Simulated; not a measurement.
# TiO$_{2}$: what the fields show

Input

```
crystal:
  lattice:
    - [2.6701204572, -2.6701946565, -0.0199245427]
    - [2.6701204572, 2.6701946565, -0.0199245427]
    - [-2.6338973555, 0.0, 4.85685635]
  atoms:
    - { symbol: Ti, position: [0.1250069486, 0.8749930514, 0.25] }
    - { symbol: Ti, position: [0.8749930514, 0.1250069486, 0.75] }
    - { symbol: O, position: [0.3271550908, 0.0771783661, 0.6543199035] }
    - { symbol: O, position: [0.6728449092, 0.9228216339, 0.3456800965] }
    - { symbol: O, position: [0.9228216339, 0.6728449092, 0.8456800965] }
    - { symbol: O, position: [0.0771783661, 0.3271550908, 0.1543199035] }
basis:
  ecutwfc: 520.0
kpoints:
  mp_grid: { grid: [6, 6, 6] }
hamiltonian:
  xc: pbe
  pseudopotentials: { kind: paw, paw: { folder: soft_1 } }
  hubbard: { sites: [{ species: Ti, l: d, u_eff: 4.0 }] }
scf:
  occupations: { method: gaussian, width: 0.05 }
output:
  forces: true
  stress: true
  eigenvalues: true
  write_density: true
  write_potential: true
  elf: true
  volumetric_format: npy
```

Command:

```sh
dft run input.yaml --threads 4 --pin off --max-ram 8192MiB --backend cpu --events-out ev --progress --plain --runs-dir out
```

Below, planes, directions and counts refer to the conventional cell (a = 3.78 Å, b = 3.78 Å, c = 9.67 Å, α = 90.00°, β = 90.00°, γ = 90.00°).

Space group I4₁/amd; a structure from a database of computed crystals, not necessarily the ambient phase; changed on purpose from its base cell (shift of O3 along [0 0 1], its symmetry partners moved alike: -0.030 A in the relaxed cell; volume per atom at fixed shape 11.4960); not relaxed (largest force 0.7 eV/Å); computed pressure about 9 GPa in this cell; computed without spin polarisation; Hubbard U of 4 eV on Ti d only; PAW files of the earlier set (soft_1).

Method: DFT PBE+U, scalar-relativistic, plane waves, PAW.

The density is the valence pseudo-density of a PAW calculation; it isn't the true density close to the nuclei.

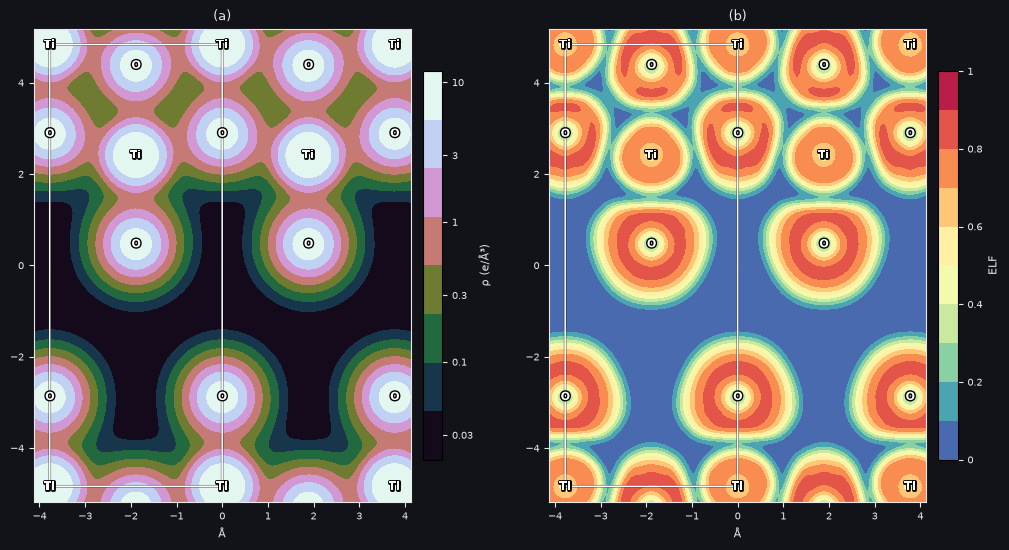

Figure 1. (a) valence charge density (pseudo); (b) ELF on the (100) plane of the conventional cell.

Q: What do the fields say about this system?

A: The plane passes through Ti and O nuclei.
Ti–O (1.96 Å): ρ at the midpoint is about 0.73 e/Å³; the ELF peaks at about 0.85 in the valence shell of O, 0.6 Å from its nucleus, and is about 0.20 at the midpoint; no shared electron pair shows on this line.
Between the atoms the lowest density in this plane is 0.02 e/Å³.
The features right at Ti lie inside the PAW spheres, where the map follows smoothed inner orbitals and isn't to be read closely.

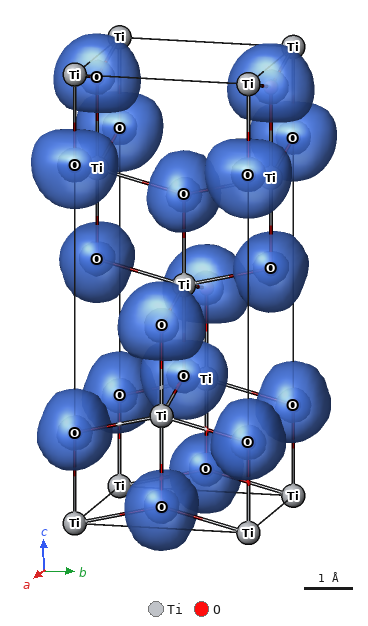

Figure 2. Isosurface of the ELF at 0.7 (blue), seen slightly off an axis. Only the valence region is drawn (cores and ρ < 0.01 e/Å³ removed). Sticks mark near contacts.

Q: What do the ELF domains correspond to?

A: The surface consists of eight regions wrapped around O (the valence shell of each), counted in one cell of 12 atoms. Any copies at cell faces, edges or corners count once. Along the contacts the grid gives the following. Ti–O (1.94 Å): the ELF peaks at about 0.85 in the valence shell of O, 0.6 Å from its nucleus, and is about 0.20 at the midpoint; no shared electron pair shows on this line.

Q: Does the calculation make it a metal, or give it a gap?

A: It is gapped, with a Kohn–Sham gap of 2.8 eV on the k-point mesh, an upper bound to the gap of this method.

Run time: the PBE+U single point behind this (6 atoms in its input) took 9.1 s of wall time on 4 threads of Arm Neoverse N1, with a peak memory of 0.6 GiB. The host was shared, and the program was a development build.
